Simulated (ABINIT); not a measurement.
# Band structure of PbTe

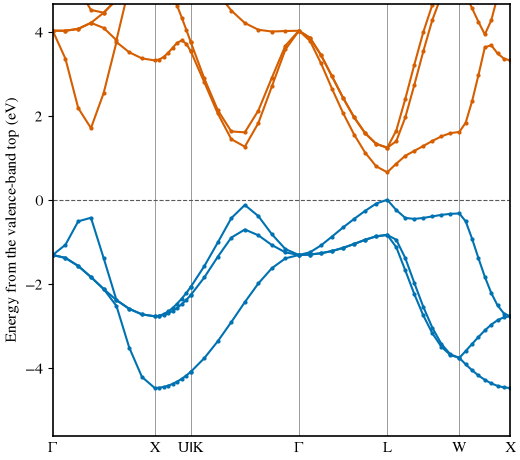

PbTe, cubic, space group Fm3̄m (No. 225); a = 6.462 Å. The bands below were taken from an LDA calculation by ABINIT (a plane-wave cutoff of 1061 eV). Dots are the computed points. Zero is the top of the valence band.

Both band edges lie at L on this path. The gap is 0.65 eV and direct on this path, to within 0.01 eV. The top valence bands (3 of them) reach down to −4.5 eV. The run leaves out spin–orbit coupling, which for Pb and Te splits and shifts bands noticeably.

| point | highest filled (eV) | lowest empty (eV) | difference (eV) |
| --- | --- | --- | --- |
| Γ | −1.31 | 4.02 | 5.34 |
| X | −2.77 | 3.32 | 6.09 |
| U | −2.07 | 3.54 | 5.61 |
| K | −2.07 | 3.54 | 5.61 |
| L | 0.00 | 0.65 | 0.65 |
| W | −0.33 | 1.61 | 1.94 |

Wall times in the study that this comes from, which may hold more runs than are used here (ABINIT, LDA, TePb, 2 atoms, cutoff 39 Ha), all on 4 MPI ranks of Intel Xeon Platinum 8488C (Sapphire Rapids), shared host:

| run | k-mesh | wall time |
| --- | --- | --- |
| SCF | 6×6×6 | 21 s |
| bands | – | 33 s |

Each time is that of one step. Some steps read the files of earlier runs, which need not all be listed here.
